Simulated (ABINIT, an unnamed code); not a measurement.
**AlHO2 (Pnnm): G0W0 on several meshes in ABINIT**

How does the mesh move the gap of AlHO2 (Pnnm)?

Calculated with ABINIT 10.8.3; LDA and many-body steps on it, plane waves.

## 1. The starting structure

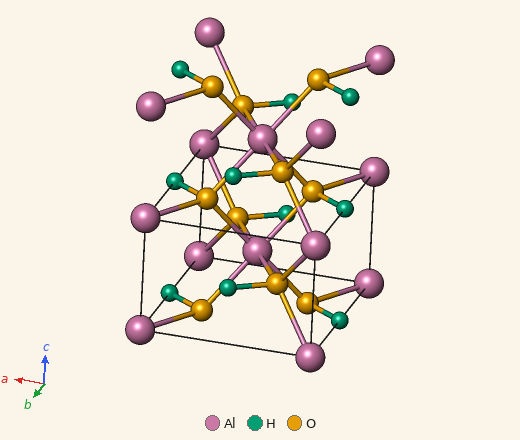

The starting structure, seen from a free direction (aluminium pink, hydrogen teal, oxygen orange). 1×1×2 cells are drawn. Some periodic images of atoms are drawn too.

The cell and positions are those that the Materials Project relaxed with its own functionals (PBE, PBE+U or r2SCAN), kept fixed.

## 2. Empty states on the mesh, 2×2×4 mesh, 116 bands

This step: ABINIT 10.8.3; DFT, LDA, plane waves, norm-conserving pseudopotentials.

The sums over transitions need many empty states on a uniform mesh; this step solves for them.

The input, run.abi:

```
acell 3*1.0 Angstrom
rprim 
  4.186247000000 0.000000000000 0.000000000000
  0.000000000000 4.734166000000 0.000000000000
  0.000000000000 0.000000000000 2.862746000000
ntypat 3
znucl 13 1 8
natom 8
typat 1 1 2 2 3 3 3 3
xred 
  0.500000000000 0.500000000000 0.500000000000
  0.000000000000 -0.000000000000 0.000000000000
  0.500000000000 -0.000000000000 0.500000000000
  0.000000000000 0.500000000000 0.000000000000
  0.739083000000 0.145168000000 0.500000000000
  0.260917000000 0.854832000000 0.500000000000
  0.760917000000 0.645168000000 0.000000000000
  0.239083000000 0.354832000000 0.000000000000
pp_dirpath "pseudos"
pseudos "Al.upf, H.upf, O.upf"
ecut 36
ngkpt 2 2 4
nshiftk 1
shiftk 0 0 0
kptopt 1
chksymbreak 0
irdden 1
istwfk *1
nband 116
prtvol 0
optdriver 6
gwr_task "HDIAGO"
paral_kgb 0
occopt 1
indata_prefix "in"
outdata_prefix "out"
tmpdata_prefix "tmp"
```

Started as:

```bash
> OMP_NUM_THREADS=1 mpirun -n 4 abinit run.abi > log
```

Numbers of over 12 decimals in the logs are rounded to 6 here.

What it wrote:

```text
.Version 10.8.3 of ABINIT. v10.8.2 released Aug 2026.

 Symmetries : space group Pn n m (# 58); Bravais oP (primitive ortho.)
[... echo of the input left out ...]
== DATASET  1 ==================================================================
-   mpi_nproc: 4, omp_nthreads: 1 (-1 if OMP is not activated)

--- !DatasetInfo
iteration_state: {dtset: 1, }
dimensions: {natom: 8, nkpt: 12, mband: 116, nsppol: 1, nspinor: 1, nspden: 1, mpw: 3976, }
cutoff_energies: {ecut:  36.0, pawecutdg:  -1.0, }
[...]
Direct band gap semiconductor
 Fundamental gap:     5.900 (eV)
   VBM:     4.444 (eV) at k: [ 0.0000E+00,  0.0000E+00,  0.0000E+00]
   CBM:    10.344 (eV) at k: [ 0.0000E+00,  0.0000E+00,  0.0000E+00]
 Direct gap:         5.900 (eV) at k: [ 0.0000E+00,  0.0000E+00,  0.0000E+00]

== END DATASET(S) ==============================================================
================================================================================

 -outvars: echo values of variables after computation  --------
           etotal      0.0000000000E+00
            nband         116
             nkpt          12
          spgroup          58
 [... the other variables as echoed above ...]

 Calculation completed.
```

It took 2 min on 4 MPI ranks of Arm Neoverse V2, shared host; peak memory 3.6 GiB.

Numbers from this step:

```yaml
gap: 5.900 eV
k_of_the_valence_top: 0, 0, 0
k_of_the_conduction_bottom: 0, 0, 0
least_direct_gap: 5.900 eV
k_points_computed: 12
lowest_point_of_the_top_converged_band_above_the_valence_top: 69.2230 eV
```

On this mesh the gap is 5.900 eV.

The density comes from a self-consistent run that is not shown.

## 3. Screening, 2×2×4 mesh, 53 bands, screening to 114.3 eV

The RPA dielectric matrix is built and inverted for each q.

This step: RPA screening on LDA, plane waves, norm-conserving pseudopotentials.

Edit run.abi of step 2 so:

```diff
@@ -26,10 +26,11 @@
 chksymbreak 0
-irdden 1
 istwfk *1
-nband 116
-prtvol 0
-optdriver 6
-gwr_task "HDIAGO"
-paral_kgb 0
 occopt 1
+irdwfk 1
+optdriver 3
+nband 53
+ecuteps 4.2
+inclvkb 2
+awtr 1
+symchi 1
 indata_prefix "in"
```

What it wrote:

```text
.Version 10.8.3 of ABINIT. v10.8.2 released Aug 2026.

 Symmetries : space group Pn n m (# 58); Bravais oP (primitive ortho.)
[... echo of the input left out ...]
== DATASET  1 ==================================================================
-   mpi_nproc: 4, omp_nthreads: 1 (-1 if OMP is not activated)

--- !DatasetInfo
iteration_state: {dtset: 1, }
dimensions: {natom: 8, nkpt: 12, mband: 53, nsppol: 1, nspinor: 1, nspden: 1, mpw: 3976, }
cutoff_energies: {ecut:  36.0, pawecutdg:  -1.0, }
electrons: {nelect:   3.20000000E+01, charge:   0.00000000E+00, occopt:   1.00000000E+00, tsmear:   1.00000000E-02, }

 SCREENING: Calculation of the susceptibility and dielectric matrices

 Based on a program developped by R.W. Godby, V. Olevano, G. Onida, and L. Reining.
 Incorporated in ABINIT by V. Olevano, G.-M. Rignanese, and M. Torrent.
.Using double precision arithmetic ; gwpc =  8

[... cell and pseudopotentials left out ...]
--------------------------------------------------------------------------------

 ==== K-mesh for the wavefunctions ====
 Number of points in the irreducible wedge :    12
[... list of points left out ...]
 Together with  8 symmetry operations and time-reversal symmetry
 yields    16 points in the full Brillouin Zone.

 ==== Q-mesh for the screening function ====
 Number of points in the irreducible wedge :    12
[... list of points left out ...]
 Together with  8 symmetry operations and time-reversal symmetry
 yields    16 points in the full Brillouin Zone.

 setmesh: FFT mesh size selected  =    30x   36x   20
          total number of points  =        21600

 vcoul_init : cutoff-mode = AUXILIARY_FUNCTION
 q-points for optical limit:   1
     1)      0.000010    0.000020    0.000030

- screening: taking advantage of time-reversal symmetry
- Maximum band index for partially occupied states nbvw = 16
- Remaining bands to be divided among processors   nbcw = 37
- Number of bands treated by each node ~9

 Number of electrons calculated from density =   32.0000; Expected =   32.0000
 average of density, n =  0.083580
 r_s =    1.4188
 omega_plasma =   27.8873 [eV]

 calculating chi0 at frequencies [eV] :
  1    0.000000E+00    0.000000E+00
  2    0.000000E+00    2.788732E+01

--------------------------------------------------------------------------------
  q-point number  1        q = ( 0.000000, 0.000000, 0.000000) [r.l.u.]
--------------------------------------------------------------------------------
[... chi0 elements left out ...]
 For q-point:  0.000010 0.000020 0.000030
  dielectric constant =   3.0618
  dielectric constant without local fields =   3.2675

  Average fulfillment of the sum rule on Im[epsilon] for q-point    1 :     39.00  [%]
[... wings left out ...]
  q-point number  2        q = ( 0.500000, 0.000000, 0.000000) [r.l.u.]
--------------------------------------------------------------------------------
[... chi0 elements left out ...]
  Average fulfillment of the sum rule on Im[epsilon] for q-point    2 :     51.30  [%]

 [... 10 further q-points ...]
```

Wall time 13 s (4 MPI ranks); peak memory 0.91 GiB; 53 s of CPU time.

This step gave:

| Property | Result |
| --- | --- |
| ε∞ with local fields, on this mesh, along the program's q direction | 3.062 |
| the same without local fields | 3.268 |
| plasma frequency | 27.89 eV |
| plane waves in the screening matrix | 163 |

Local fields lower ε∞ by 6 %. On a Γ-centred mesh this coarse the value itself is usually too large, while a short band sum pulls it down.

## 4. 2×2×4

The self-energy is evaluated for the states that the input lists, and the levels follow from it, in one-shot runs by the linearised quasiparticle equation.

This step: G0W0 on LDA, plane waves, norm-conserving pseudopotentials.

Edit run.abi of step 3 so:

```diff
@@ -29,8 +29,15 @@
 irdwfk 1
-optdriver 3
+optdriver 4
 nband 53
+gwcalctyp 0
+ecutsigx 36
+symsigma 1
+nkptgw 1
+kptgw 
+  0.0000000000 0.0000000000 0.0000000000
+bdgw 
+  15 18
 ecuteps 4.2
-inclvkb 2
-awtr 1
-symchi 1
+irdscr 1
+ppmodel 1
 indata_prefix "in"
```

What it wrote:

```text
.Version 10.8.3 of ABINIT. v10.8.2 released Aug 2026.

 Symmetries : space group Pn n m (# 58); Bravais oP (primitive ortho.)
[... echo of the input left out ...]
== DATASET  1 ==================================================================
-   mpi_nproc: 4, omp_nthreads: 1 (-1 if OMP is not activated)

--- !DatasetInfo
iteration_state: {dtset: 1, }
dimensions: {natom: 8, nkpt: 12, mband: 53, nsppol: 1, nspinor: 1, nspden: 1, mpw: 3976, }
cutoff_energies: {ecut:  36.0, pawecutdg:  -1.0, }
electrons: {nelect:   3.20000000E+01, charge:   0.00000000E+00, occopt:   1.00000000E+00, tsmear:   1.00000000E-02, }

 SIGMA: Calculation of the GW corrections

 Based on a program developped by R.W. Godby, V. Olevano, G. Onida, and L. Reining.
 Incorporated in ABINIT by V. Olevano, G.-M. Rignanese, and M. Torrent.
.Using double precision arithmetic ; gwpc =  8

[... cell and pseudopotentials left out ...]
--------------------------------------------------------------------------------

 ==== K-mesh for the wavefunctions ====
 Number of points in the irreducible wedge :    12
[... list of points left out ...]
 Together with  8 symmetry operations and time-reversal symmetry
 yields    16 points in the full Brillouin Zone.

 ==== Q-mesh for screening function ====
 Number of points in the irreducible wedge :    12
[... list of points left out ...]
 Together with  8 symmetry operations and time-reversal symmetry
 yields    16 points in the full Brillouin Zone.

 vcoul_init : cutoff-mode = AUXILIARY_FUNCTION
 q-points for optical limit:   1
     1)      0.000010    0.000020    0.000030
 setmesh: FFT mesh size selected  =    48x   54x   32
          total number of points  =        82944

 Number of electrons calculated from density =   32.0000; Expected =   32.0000
 average of density, n =  0.083580
 r_s =    1.4188
 omega_plasma =   27.8873 [eV]

 === KS Band Gaps ===
  >>>> For spin  1
   Minimum direct gap =   5.9000 [eV], located at k-point      :   0.0000  0.0000  0.0000
   Fundamental gap    =   5.9000 [eV], Top of valence bands at :   0.0000  0.0000  0.0000
                                       Bottom of conduction at :   0.0000  0.0000  0.0000
 SIGMA fundamental parameters:
 PLASMON POLE MODEL  1
 number of plane-waves for SigmaX                 3947
 number of plane-waves for SigmaC and W            163
 number of plane-waves for wavefunctions          3947
 number of bands                                    53
 number of independent spin polarizations            1
 number of spinorial components                      1
 number of k-points in IBZ                          12
 number of q-points in IBZ                          12
 number of symmetry operations                       8
 number of k-points in BZ                           16
 number of q-points in BZ                           16
 number of frequencies for dSigma/dE                 9
 frequency step for dSigma/dE [eV]                0.25
 number of omega for Sigma on real axis              0
 max omega for Sigma on real axis  [eV]           0.00
 zcut for avoiding poles [eV]                     0.10

 EPSILON^-1 parameters (SCR file):
 dimension of the eps^-1 matrix on file            163
 dimension of the eps^-1 matrix used               163
 number of plane-waves for wavefunctions          3947
 number of bands                                    53
 number of q-points in IBZ                          12
 number of frequencies                               2
 number of real frequencies                          1
 number of imag frequencies                          1

 matrix elements of self-energy operator (all in [eV])

 Perturbative Calculation

--- !SelfEnergy_ee
iteration_state: {dtset: 1, }
kpoint     : [   0.000,    0.000,    0.000, ]
spin       : 1
KS_gap     :    5.900
QP_gap     :    8.306
Delta_QP_KS:    2.406
data: !SigmaeeData |
     Band     E0 <VxcDFT>   SigX SigC(E0)      Z dSigC/dE  Sig(E)    E-E0       E
       15   4.397 -20.446 -25.821   4.590   0.818  -0.222 -21.088  -0.643   3.755
       16   4.444 -20.694 -25.955   4.513   0.819  -0.220 -21.307  -0.613   3.831
       17  10.344 -14.137  -8.926  -3.112   0.855  -0.170 -12.343   1.794  12.138
       18  13.181 -10.275  -4.623  -3.403   0.871  -0.148  -8.315   1.960  15.141

== END DATASET(S) ==============================================================
================================================================================

 -outvars: echo values of variables after computation  --------
           etotal      0.0000000000E+00
            nband          53
             nkpt          12
          spgroup          58
 [... the other variables as echoed above ...]

 Calculation completed.
```

The job ended after 3.2 s (4 MPI ranks; peak memory 0.59 GiB).

Numbers from this step:

| Property | Result |
| --- | --- |
| G0W0 gap on the points computed | 8.307 eV |
| starting gap on the mesh | 5.900 eV |
| k of the valence top | 0, 0, 0 |
| k of the conduction bottom | 0, 0, 0 |
| Z at the valence top | 0.819 |
| Z at the conduction bottom | 0.855 |
| least direct G0W0 gap on the computed points | 8.307 eV |

The gap on the mesh goes from 5.90 eV to 8.31 eV, a correction of +2.41 eV.

## 5. Empty states on the mesh, 2×2×2 mesh, 57 bands

This step: DFT, LDA, plane waves, norm-conserving pseudopotentials.

Edit run.abi of step 4 so:

```diff
@@ -21,3 +21,3 @@
 ecut 36
-ngkpt 2 2 4
+ngkpt 2 2 2
 nshiftk 1
@@ -26,18 +26,10 @@
 chksymbreak 0
+iscf -2
+irdden 1
 istwfk *1
-occopt 1
-irdwfk 1
-optdriver 4
-nband 53
-gwcalctyp 0
-ecutsigx 36
-symsigma 1
-nkptgw 1
-kptgw 
-  0.0000000000 0.0000000000 0.0000000000
-bdgw 
-  15 18
-ecuteps 4.2
-irdscr 1
-ppmodel 1
+nband 57
+nbdbuf 4
+tolwfr 1e-09
+nstep 60
+prtvol 0
 indata_prefix "in"
```

What it wrote:

```text
.Version 10.8.3 of ABINIT. v10.8.2 released Aug 2026.

 Symmetries : space group Pn n m (# 58); Bravais oP (primitive ortho.)
[... echo of the input left out ...]
== DATASET  1 ==================================================================
-   mpi_nproc: 4, omp_nthreads: 1 (-1 if OMP is not activated)

--- !DatasetInfo
iteration_state: {dtset: 1, }
dimensions: {natom: 8, nkpt: 8, mband: 57, nsppol: 1, nspinor: 1, nspden: 1, mpw: 3976, }
cutoff_energies: {ecut:  36.0, pawecutdg:  -1.0, }
[...]
1.13214    1.13409    1.20325    1.22769    1.28663    1.31245    1.37507    1.39102
   1.42364    1.45137    1.48635    1.59048    1.59859    1.60796    1.60924    1.63438
   1.64172
 prteigrs : prtvol=0 or 1, do not print more k-points.

== END DATASET(S) ==============================================================
================================================================================

 -outvars: echo values of variables after computation  --------
            nband          57
             nkpt           8
          spgroup          58
 [... the other variables as echoed above ...]

 Calculation completed.
```

The job ended after 11 s (4 MPI ranks; peak memory 0.29 GiB; 45 s of CPU time).

This step gave:

| Quantity | Value |
| --- | --- |
| gap | 5.900 eV |
| k of the valence top | 0, 0, 0 |
| k of the conduction bottom | 0, 0, 0 |
| least direct gap | 5.900 eV |
| k points computed | 8 |
| lowest point of the top converged band, above the valence top | 36.80 eV |

On this mesh the gap is 5.900 eV.

## 6. Screening, 2×2×2 mesh, 53 bands, screening to 114.3 eV

This step: RPA screening on LDA, plane waves, norm-conserving pseudopotentials.

Edit run.abi of step 5 so:

```diff
@@ -26,10 +26,11 @@
 chksymbreak 0
-iscf -2
-irdden 1
 istwfk *1
-nband 57
-nbdbuf 4
-tolwfr 1e-09
-nstep 60
-prtvol 0
+occopt 1
+irdwfk 1
+optdriver 3
+nband 53
+ecuteps 4.2
+inclvkb 2
+awtr 1
+symchi 1
 indata_prefix "in"
```

What it wrote:

```text
.Version 10.8.3 of ABINIT. v10.8.2 released Aug 2026.

 Symmetries : space group Pn n m (# 58); Bravais oP (primitive ortho.)
[... echo of the input left out ...]
== DATASET  1 ==================================================================
-   mpi_nproc: 4, omp_nthreads: 1 (-1 if OMP is not activated)

--- !DatasetInfo
iteration_state: {dtset: 1, }
dimensions: {natom: 8, nkpt: 8, mband: 53, nsppol: 1, nspinor: 1, nspden: 1, mpw: 3976, }
cutoff_energies: {ecut:  36.0, pawecutdg:  -1.0, }
electrons: {nelect:   3.20000000E+01, charge:   0.00000000E+00, occopt:   1.00000000E+00, tsmear:   1.00000000E-02, }

 SCREENING: Calculation of the susceptibility and dielectric matrices

 Based on a program developped by R.W. Godby, V. Olevano, G. Onida, and L. Reining.
 Incorporated in ABINIT by V. Olevano, G.-M. Rignanese, and M. Torrent.
.Using double precision arithmetic ; gwpc =  8

[... cell and pseudopotentials left out ...]
--------------------------------------------------------------------------------

 ==== K-mesh for the wavefunctions ====
 Number of points in the irreducible wedge :     8
[... list of points left out ...]
 Together with  8 symmetry operations and time-reversal symmetry
 yields     8 points in the full Brillouin Zone.

 ==== Q-mesh for the screening function ====
 Number of points in the irreducible wedge :     8
[... list of points left out ...]
 Together with  8 symmetry operations and time-reversal symmetry
 yields     8 points in the full Brillouin Zone.

 setmesh: FFT mesh size selected  =    30x   36x   20
          total number of points  =        21600

 vcoul_init : cutoff-mode = AUXILIARY_FUNCTION
 q-points for optical limit:   1
     1)      0.000010    0.000020    0.000030

- screening: taking advantage of time-reversal symmetry
- Maximum band index for partially occupied states nbvw = 16
- Remaining bands to be divided among processors   nbcw = 37
- Number of bands treated by each node ~9

 Number of electrons calculated from density =   32.0000; Expected =   32.0000
 average of density, n =  0.083580
 r_s =    1.4188
 omega_plasma =   27.8873 [eV]

 calculating chi0 at frequencies [eV] :
  1    0.000000E+00    0.000000E+00
  2    0.000000E+00    2.788732E+01

--------------------------------------------------------------------------------
  q-point number  1        q = ( 0.000000, 0.000000, 0.000000) [r.l.u.]
--------------------------------------------------------------------------------
[... chi0 elements left out ...]
 For q-point:  0.000010 0.000020 0.000030
  dielectric constant =   3.6199
  dielectric constant without local fields =   3.8775

  Average fulfillment of the sum rule on Im[epsilon] for q-point    1 :     39.11  [%]
[... wings left out ...]
  q-point number  2        q = ( 0.500000, 0.000000, 0.000000) [r.l.u.]
--------------------------------------------------------------------------------
[... chi0 elements left out ...]
  Average fulfillment of the sum rule on Im[epsilon] for q-point    2 :     51.27  [%]

 [... 6 further q-points ...]
```

The job ended after 8.4 s (4 MPI ranks; peak memory 0.7 GiB).

This step gave:

```
ε∞ with local fields, on this mesh, along the program's q direction : 3.620
the same without local fields                                       : 3.877
plasma frequency                                                    : 27.89 eV
plane waves in the screening matrix                                 : 163
```

(Part 1 of 2 ends here.)

[Paths, hosts, dates, memory and timing lines, banners, echoed tables and standing remarks are left out of the program output.]

[Logs are printed without paths, hosts, clocks, repeated set-up lines and the standing remarks that a program may print on its own settings, such as how far it seeks lower states.]

[Runs of the session that timed out or met a known fault of the program may be left out.]

[Hosts, paths, dates, database ids (printed as entryN), source tags and the programs' standing remarks are cut or masked in the printed files.]

[G0W0 gaps are taken among the corrected bands and points alone; a level outside them can change the order at an edge.]

[Where the unnamed code stands beside ABINIT at settings called matched, ABINIT's density can come from a denser mesh and the files from another edition; pairs whose starting gaps differed by over 0.03 eV were left out, so agreement reads better than it is.]
